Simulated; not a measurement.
## ESR parameters of KCrO2

What g values does KCrO2 have, along which axes, and how far do they hang on the level of theory?

Main program and level: unnamed code; DFT, PBE+U, plane-wave PAW, PAW set soft_2, collinear spin, scalar-relativistic.

## 1. Set-up

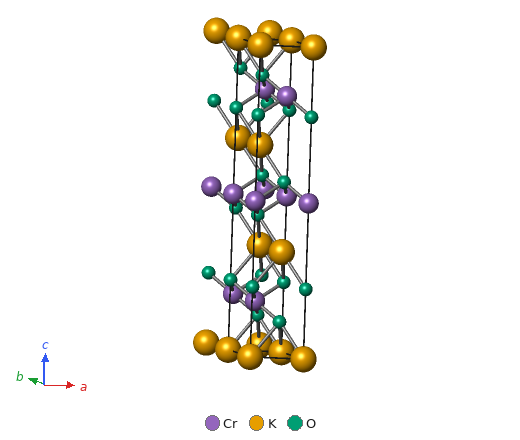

The starting structure, seen slightly off an axis (chromium purple, potassium orange, oxygen teal). 1×2×1 cells are drawn. This picture shows the conventional cell, with its axes. Bonds to atoms that aren't drawn are left out. Some periodic images of atoms are drawn too.

The structure is an entry of the Crystallography Open Database.

The primitive cell that is run holds one Cr ion, whose images are parallel to it.

## 2. Ground state and spin-orbit pass

One collinear run gives the spin density, also at the nuclei; a second pass then couples the two spin channels by spin-orbit coupling for several directions of the moment, which gives orbital moments and direction energies. U = 3.5 eV on Cr is meant to offset the tendency of semilocal functionals to spread the spin.

input.yaml reads:

```yaml
crystal:
  lattice:
    - [1.522125, 0.8787992785, 5.9640666667]
    - [-1.522125, 0.8787992785, 5.9640666667]
    - [0.0, -1.757598557, 5.9640666667]
  atoms:
    - { symbol: Cr, position: [0.5, 0.5, 0.5], spin: 3.0 }
    - { symbol: K, position: [0.0, 0.0, 0.0] }
    - { symbol: O, position: [0.7759, 0.7759, 0.7759] }
    - { symbol: O, position: [0.2241, 0.2241, 0.2241] }
magnetization:
  spin_polarized: true
kpoints:
  mp_grid: { grid: [7, 7, 7] }
scf:
  lower_state_search: "off"
  occupations: { method: fermi_dirac, width: 0.01 }
hamiltonian:
  xc: pbe
  hubbard: [{ species: Cr, l: d, u_eff: 3.5 }]
output:
  efg:
    contact_densities: true
    quadrupole_moments_barn: { Cr: -0.15, K: 0.0603, O: -0.02558 }
  forces: true
  eigenstates:
    nscf_kmesh: { grid: [7, 7, 7] }
    top_band: c33
    magnetocrystalline_anisotropy:
      directions:
# [... lines on directions and stored grids left out ...]
```

Run with:

```
dft run input.yaml --threads 2 --pin off --max-ram 5120MiB --backend cpu --events-out ev --progress --plain --runs-dir out
```

Numbers of over 12 decimals in the logs are rounded to 6 here.

The log of the run:

```text
basis.fft_grid_basis auto: the FFT boxes are laid along the combinations [[1, -1, 0], [0, 1, 0], [0, -1, 1]] of the cell's own vectors, 3.044, 6.218 and 3.044 Å long. The dense box has 24×45×24 points. Along the cell's own vectors, as sized, it would have 45×45×45, 3.52 times as many. Of the 12 symmetry operations that the crystal satisfies within crystal.symmetry.tolerance (time reversal apart; of a slab, those that [...]
[...]
Engine: dft, x86_64-unknown-linux-gnu
Pseudopotentials: kind: paw
Pseudopotential: Cr, paw, valence charge 14, recommended cutoff 420 eV (normal), Cr.paw
Pseudopotential: K, paw, valence charge 9, recommended cutoff 420 eV (normal), K.paw
Pseudopotential: O, paw, valence charge 6, recommended cutoff 420 eV (normal), O.paw
Functional definition: PBE
  parameter kappa = 0.804
  parameter beta = 0.066725
  exchange = pbe_x(kappa = kappa, mu = beta*pi^2/3)
  correlation = pbe_c(beta = beta)
Crystal: 4 atoms, lattice volume = 47.867 Å³
Basis set: ecut = 420 eV, 949 PW (Γ), FFT grids on a1−a2, a2, −a2+a3, exchange–correlation on 48×90×48 points (8 copies of the dense FFT grid, shifted against one another)
Bands: 23, of which v1, the nominal top of the filled ones, is band 18 counted from 1 (17 counted from 0)
Symmetry: 12 space group operations
Space group: R-3m (ITA 166), of the structure as read, at distance tolerance 3.6e-5 Å
Magnetic group: BNS 166.97 (UNI 1327), of the structure as read, at distance tolerance 3.6e-5 Å
k-points: 44 of 343
Non-local potential: Cr, projectors of the file, l = 0: 3, l = 1: 2, l = 2: 3, l = 3: 1
Non-local potential: K, projectors of the file, l = 0: 3, l = 1: 2, l = 2: 2
Non-local potential: O, projectors of the file, l = 0: 2, l = 1: 2, l = 2: 1
PAW form: soft (Blöchl's): semilocal exchange-correlation on the pseudo side does not see the compensation charge
PAW one-centre angular grid: Cr, 590 points (default); XC on 64 Gauss nodes
PAW one-centre angular grid: K, 110 points (default); XC on 64 Gauss nodes
PAW one-centre angular grid: O, 110 points (default); XC on 64 Gauss nodes
Initial density: superposition of atomic densities (chi_scale 0.1, normalization cell, long waves kept (reshape's long-wave potential 0.20 eV rms))
Starting moments: Σ|m| = 3 μB on 1 of 4 sites
Initial wavefunctions: pseudopotential atomic-orbital guess
Functional: x = pbe(κ = 0.804, μ = 0.219515), c = pbe(β = 0.066725)
SCF iter   1: F=—  HF=-6050.971839 eV  |F-HF|=—  |Δ(HF+E_count)|=         —  Δρ=5.81e-2 (↑5.81e-2 ↓5.54e-2)  dr2=1.40e1  dr2_m=1.94e-1  M=2.567 μB ∫|m|=3.029 μB  β_m=0.30  ethr=3.10e-3  ⟨swp⟩=7.1  Hψ=9992  notcnv=0
preconditioner: auto → Kerker (q_TF=auto, 2.590 Å⁻¹)  [metal: Δε(μ)=0.004 eV  Ē_g=12.682 eV  σ=0.010 eV  W_gap=0.11  n_scr=16 (ndim 8)  ℏωp=26.8 eV  f_vac=0.000  D(μ)=11.85/eV (n_scr^D=252)]
spin=Collinear: Kerker preconditioning applied to the charge; magnetization (m = ρ↑ − ρ↓) channel mixes plain (no charge-response kernel on spin).
SCF iter   2: F=—  HF=-6050.605868 eV  |F-HF|=—  |Δ(HF+E_count)|=   3.66e-1  Δρ=4.14e-2 (↑4.14e-2 ↓3.74e-2)  dr2=3.21e0  dr2_m=3.97e-1  M=3.000 μB ∫|m|=3.365 μB  β_m=0.30  ethr=3.10e-3  ⟨swp⟩=2.7  Hψ=4513  notcnv=0  defer=86
Mixer restart at iter 2: flushing history
preconditioner: auto → none  [insulator: Δε(μ)=0.713 eV  Ē_g=12.541 eV  σ=0.010 eV  W_gap=1.00  n_scr=16 (ndim 8)  ℏωp=26.8 eV  f_vac=0.000  D(μ)=0.00/eV (n_scr^D=0)  ε∞_Penn≈5.6]
spin-set hold released at iteration 2 (the charge has settled, or the pull on large starting moments outlasts its swing): the magnetisation degrees of freedom join the quasi-Newton model from the next iteration; the mixer history was flushed
SCF iter   3: F=—  HF=-6050.166389 eV  |F-HF|=—  |Δ(HF+E_count)|=   4.39e-1  Δρ=4.01e-2 (↑4.01e-2 ↓1.89e-2)  dr2=2.37e-1  dr2_m=3.17e-1  M=3.000 μB ∫|m|=3.423 μB  β_m=0.36  ethr=3.10e-3  ⟨swp⟩=2.9  Hψ=4768  notcnv=0  defer=55
SCF iter   4: F=—  HF=-6050.367580 eV  |F-HF|=—  |Δ(HF+E_count)|=   2.01e-1  Δρ=1.72e-2 (↑1.61e-2 ↓1.72e-2)  dr2=1.87e-1  dr2_m=7.62e-2  M=3.000 μB ∫|m|=3.335 μB  β_m=0.47  ethr=6.77e-4  ⟨swp⟩=2.4  Hψ=4310  notcnv=0  defer=55
SCF iter   5: F=—  HF=-6050.563761 eV  |F-HF|=—  |Δ(HF+E_count)|=   1.96e-1  Δρ=1.60e-2 (↑1.60e-2 ↓1.10e-2)  dr2=2.32e-1  dr2_m=1.53e-2  M=3.000 μB ∫|m|=3.333 μB  β_m=0.40  ethr=5.33e-4  ⟨swp⟩=2.5  Hψ=3604  notcnv=0  defer=55
SCF iter   6: F=—  HF=-6050.543778 eV  |F-HF|=—  |Δ(HF+E_count)|=   2.00e-2  Δρ=3.81e-3 (↑3.81e-3 ↓2.10e-3)  dr2=5.99e-3  dr2_m=2.33e-3  M=3.000 μB ∫|m|=3.277 μB  β_m=0.49  ethr=5.33e-4  ⟨swp⟩=2.3  Hψ=3599  notcnv=0  defer=50
SCF iter   7: F=—  HF=-6050.549768 eV  |F-HF|=—  |Δ(HF+E_count)|=   5.99e-3  Δρ=2.21e-3 (↑2.21e-3 ↓1.21e-3)  dr2=5.44e-4  dr2_m=1.26e-3  M=3.000 μB ∫|m|=3.250 μB  β_m=0.75  ethr=1.71e-5  ⟨swp⟩=3.0  Hψ=3805  notcnv=0  defer=50
SCF iter   8: F=—  HF=-6050.551557 eV  |F-HF|=—  |Δ(HF+E_count)|=   1.79e-3  Δρ=3.32e-4 (↑3.14e-4 ↓3.32e-4)  dr2=1.78e-4  dr2_m=2.03e-5  M=3.000 μB ∫|m|=3.211 μB  β_m=0.69  ethr=1.55e-6  ⟨swp⟩=2.1  Hψ=3964  notcnv=0  defer=50
SCF iter   9: F=—  HF=-6050.551504 eV  |F-HF|=—  |Δ(HF+E_count)|=   5.32e-5  Δρ=1.10e-4 (↑5.69e-5 ↓1.10e-4)  dr2=9.77e-6  dr2_m=2.12e-6  M=3.000 μB ∫|m|=3.208 μB  β_m=0.83  ethr=5.10e-7  ⟨swp⟩=2.0  Hψ=3394  notcnv=0  defer=50
SCF iter  10: F=—  HF=-6050.551508 eV  |F-HF|=—  |Δ(HF+E_count)|=   3.99e-6  Δρ=3.13e-5 (↑3.13e-5 ↓1.84e-5)  dr2=2.18e-7  dr2_m=1.99e-7  M=3.000 μB ∫|m|=3.209 μB  β_m=0.87  ethr=2.79e-8  ⟨swp⟩=2.1  Hψ=3067  notcnv=0  defer=50
iter 11 met the thresholds in force, and the SCF goes on: an eigenvalue changes by 0.10 meV, over its tolerance of 0.07 meV (output.eigenvalues, Limitations)
SCF iter  11: F=-6050.551508 eV  HF=-6050.551508 eV  |F-HF|=1.54e-9  |Δ(HF+E_count)|=   5.78e-8  Δρ=6.15e-6 (↑6.15e-6 ↓5.08e-6)  dr2=8.59e-9  dr2_m=1.08e-8  M=3.000 μB ∫|m|=3.208 μB  β_m=0.90  ethr=2.86e-10  ⟨swp⟩=11.1  Hψ=13702  notcnv=0
iter 12 met the thresholds in force, and the SCF goes on: an eigenvalue changes by 0.10 meV, over its tolerance of 0.06 meV (output.eigenvalues, Limitations)
SCF iter  12: F=-6050.551508 eV  HF=-6050.551508 eV  |F-HF|=1.16e-9  |Δ(HF+E_count)|=   9.42e-9  Δρ=1.11e-6 (↑7.49e-7 ↓1.11e-6)  dr2=1.41e-9  dr2_m=1.17e-10  M=3.000 μB ∫|m|=3.208 μB  β_m=1.00  ethr=2.45e-11  ⟨swp⟩=4.5  Hψ=10137  notcnv=0
Mixer restart at iter 12: flushing history
SCF iter  13: F=-6050.551508 eV  HF=-6050.551508 eV  |F-HF|=4.17e-9  |Δ(HF+E_count)|=   1.05e-9  Δρ=1.46e-6 (↑1.46e-6 ↓9.23e-7)  dr2=4.49e-9  dr2_m=6.24e-11  M=3.000 μB ∫|m|=3.208 μB  ethr=4.04e-12  ⟨swp⟩=4.8  Hψ=9703  notcnv=0
SCF 1 converged in 13 iterations: F = -6050.551508 eV  dr2 = 4.49e-9
  greatest PAW one-centre occupation: 1.000 electrons in one spin orbital (limit 2), on the Cr atom at site 0 (counted from 0), in its partial waves of l = 0
NSCF: frozen V_eff on 44 k-points
Magnetocrystalline anisotropy: 0 of 44 k-points coupled
Magnetocrystalline anisotropy: 44 of 44 k-points coupled
SCF converged after 13 iterations
an eigenvalue changed by more than its tolerance at an iteration that met the thresholds in force, so the SCF went on 2 times, its first undamped step at iteration 12: the last check found none over its tolerance
Magnetization: 3.0000 μB (19.0000 up, 16.0000 down)
Absolute magnetization: 3.2095 μB (∫|ρ↑−ρ↓|, with the PAW one-centre terms)
Spin contamination: 0.0347 ħ² per cell (⟨S²⟩ above its minimum at these occupations)
Per-site moments (μB) at R_I (Å): [(2.527571, 0.839833), (0.000839478, 1.084250), (-0.035367, 0.839833), (-0.035367, 0.839833)]
Free energy (F): -6050.551508 eV
Harris-Foulkes:  -6050.551508 eV  (|F-HF|=4.17e-9)
Internal energy: -6050.551508 eV  (E = F + TS)
E sigma→0 (E₀):  -6050.551508 eV
Fermi energy:    11.622379 eV
[...]
--- Forces (eV/Å), atoms counted from 1 ---
  atom   1  Cr    -0.00000000     0.00000000    -0.00000000
  atom   2  K      0.00000000     0.00000000     0.00000000
  atom   3  O     -0.00000000     0.00000000    -0.08191605
  atom   4  O      0.00000000    -0.00000000     0.08191605
  max |Σ_I F_I| component: 2.78e-17 eV/Å
--- PAW observables at the nuclei: V_zz in 10²¹ V/m², potentials from the cell's mean, atoms counted from 1 ---
  atom   1  Cr V_zz =    +1.498729   η = 0.0000   by run symmetry: allowed   C_q = -5.4359 MHz
            electrostatic potential = -2858.837796 V   contact ρ = 76322.265637 e/Å³   contact ρ_s (e/Å³): all electrons -1.588085, valence +3.980035
  atom   2  K  V_zz =    -7.275604   η = 0.0000   by run symmetry: allowed   C_q = -10.6082 MHz
            electrostatic potential = -2069.573484 V   contact ρ = 34768.077101 e/Å³   contact ρ_s (e/Å³): all electrons +0.058662, valence +0.057294
  atom   3  O  V_zz =    -1.957949   η = 0.0000   by run symmetry: allowed   C_q = +1.2110 MHz
            electrostatic potential = -625.711800 V   contact ρ = 2156.584780 e/Å³   contact ρ_s (e/Å³): all electrons -0.162671, valence -0.218865
  atom   4  O  V_zz =    -1.957949   η = 0.0000   by run symmetry: allowed   C_q = +1.2110 MHz
            electrostatic potential = -625.711800 V   contact ρ = 2156.584780 e/Å³   contact ρ_s (e/Å³): all electrons -0.162671, valence -0.218865
--- Band table (eV; the first three rows and the last of 88) ---
[...]
Occupation matrices written to <dir>
```

It took 31 s on 2 threads of Intel Xeon 6975P-C (Granite Rapids), shared host; peak memory 0.51 GiB; 56 s of CPU time.

The cell carries 3.00 μB, S = 3/2 on each ion. Cr (atom 1) has 6 O at 2.04 Å round it and 2.53 μB in its sphere.

The spin-orbit pass, by direction of the magnetisation (its table summed over the atoms):

| direction | energy (meV) | orbital moment (μB) | on atom 1 (μB) |
| --- | --- | --- | --- |
| [1 0 0] | 0.0000 | -0.0285 | -0.0315 |
| [0 1 0] | 0.0000 | -0.0285 | -0.0315 |
| [0 0 1] | -0.1216 | -0.0329 | -0.0362 |
| [1 1 0] | 0.0000 | -0.0285 | -0.0315 |
| [1 0 1] | -0.0608 | -0.0307 | -0.0338 |
| [0 1 1] | -0.0608 | -0.0307 | -0.0338 |
| [1 1 1] | -0.0406 | -0.0300 | -0.0331 |

With g(n) = 2.0023 + L(n)/S, L and S summed over the cell's ions (S = 3/2), fitted to a symmetric tensor and averaged over the point group, the principal values are:

| g | axis x | axis y | axis z |
| --- | --- | --- | --- |
| 1.9804 | 0.00 | 0.00 | 1.00 |
| 1.9833 | 1.00 | 0.00 | 0.00 |
| 1.9833 | 0.00 | 1.00 | 0.00 |

The direction energies per ion, fitted to a tensor and divided by S(S − 1/2), give D = -0.654 cm⁻¹ (-19.6 GHz).

Contact couplings, A_iso = (4μ₀/3h) μB g_N μN ρ_s(0)/2S, with the ion's S:

| atom | nucleus | atoms with this value | A_iso (MHz) |
| --- | --- | --- | --- |
| 1 | ⁵³Cr | 1 | 19.8 |
| 3 | ¹⁷O | 2 | 4.9 |
| 2 | ³⁹K | 1 | 0.6 |

The ion's own value rests on core polarisation and comes out too small in this program at this level.

## 3. Levels and settings side by side

No level is known beforehand to be right for these quantities, so the functional, U and numerical settings are varied. All functionals run on PAW datasets made for PBE.

Times are on 2 threads of Intel Xeon 6975P-C (Granite Rapids), shared host.

| run | mesh | time | moment (μB) | g₁ | g₂ | g₃ | D (MHz) | A_iso ⁵³Cr (MHz) | A_iso ¹⁷O (MHz) |
| --- | --- | --- | --- | --- | --- | --- | --- | --- | --- |
| PBE+U Cr 3.5 eV | 7×7×7 | 31 s | 3.00 | 1.9804 | 1.9833 | 1.9833 | -19609 | 19.8 | 4.9 |
| PBE | 7×7×7 | 22 s | 3.00 | 1.9812 | 1.9841 | 1.9841 | -21382 | 18.1 | 0.5 |
| PBE+U Cr 5 eV | 7×7×7 | 28 s | 3.00 | 1.9799 | 1.9829 | 1.9829 | -19104 | 20.3 | 6.8 |
| PBE+U Cr 3.5 eV, smearing 0.05 eV | 7×7×7 | 26 s | 3.00 | 1.9804 | 1.9833 | 1.9833 | -19609 | 19.8 | 4.9 |
| PBEsol+U Cr 3.5 eV | 7×7×7 | 24 s | 3.00 | 1.9792 | 1.9823 | 1.9823 | -20800 | 19.8 | 6.5 |

## 4. Results

```json
{"spin": "S = 3/2 on Cr (as for Cr³⁺ d³), 6 O at 2.04 Å", "g": "⊥ 1.9833, ∥ 1.9804", "D": "-0.654 cm⁻¹ (-19.6 GHz)", "A_iso on Cr, atom 1": "19.8 MHz (⁵³Cr)", "A_iso on O, atom 3": "4.9 MHz (¹⁷O), unsettled: 0.5 to 6.8 over the runs", "A_iso on K, atom 2": "0.6 MHz (³⁹K), unsettled: 0.5 to 0.9 over the runs"}
```

**Reading.** As a paramagnet of local spins, KCrO2 has S = 3/2 on each ion and g = ⊥ 1.9833, ∥ 1.9804, with D = -0.654 cm⁻¹ (-19.6 GHz) (PBE+U Cr 3.5 eV); the run puts the contact coupling on Cr at 20 MHz. The shift is negative: in a shell less than half full the orbital moment opposes the spin. D < 0: the spin prefers the main axis. The mean g shift is -0.019 at U = 0 eV, -0.020 at U = 3.5 eV and -0.020 at U = 5 eV. The run with smearing 0.05 eV moves g by less than 0.0001. Over the levels the principal g values move by up to 0.0020. Over the levels whose D holds up it spans -0.713 cm⁻¹ (-21.4 GHz) to -0.637 cm⁻¹ (-19.1 GHz). Orbital moments are counted in the atomic spheres alone. The contact coupling of a d ion comes from core polarisation, which the runs underestimate, at times by more than half, by the functional and perhaps by the program's treatment of the core; the orbital part of the hyperfine coupling isn't included. The parallel pattern is a device, not a claim about the crystal's order. In it the couplings also hold the fields sent by neighbouring ions, which cancel in part in other patterns, so they aren't those of a dilute ion. In a concentrated magnet the direction energies also hold anisotropic exchange, and the dipolar anisotropy, which can be as large as this, is left out, so the crystal's easy axis can differ.

[Logs are printed without paths, hosts, clocks, repeated set-up lines and the standing remarks that a program may print on its own settings, such as how far it seeks lower states.]

[Hosts, paths, dates, database ids (printed as entryN), source tags and the programs' standing remarks are cut or masked in the printed files.]

[A later check with an all-electron program, on Mn²⁺ in one crystal, gave about the same coupling, so for Mn the shortfall against experiment is probably not the program's treatment of the core; other ions were not checked so.]
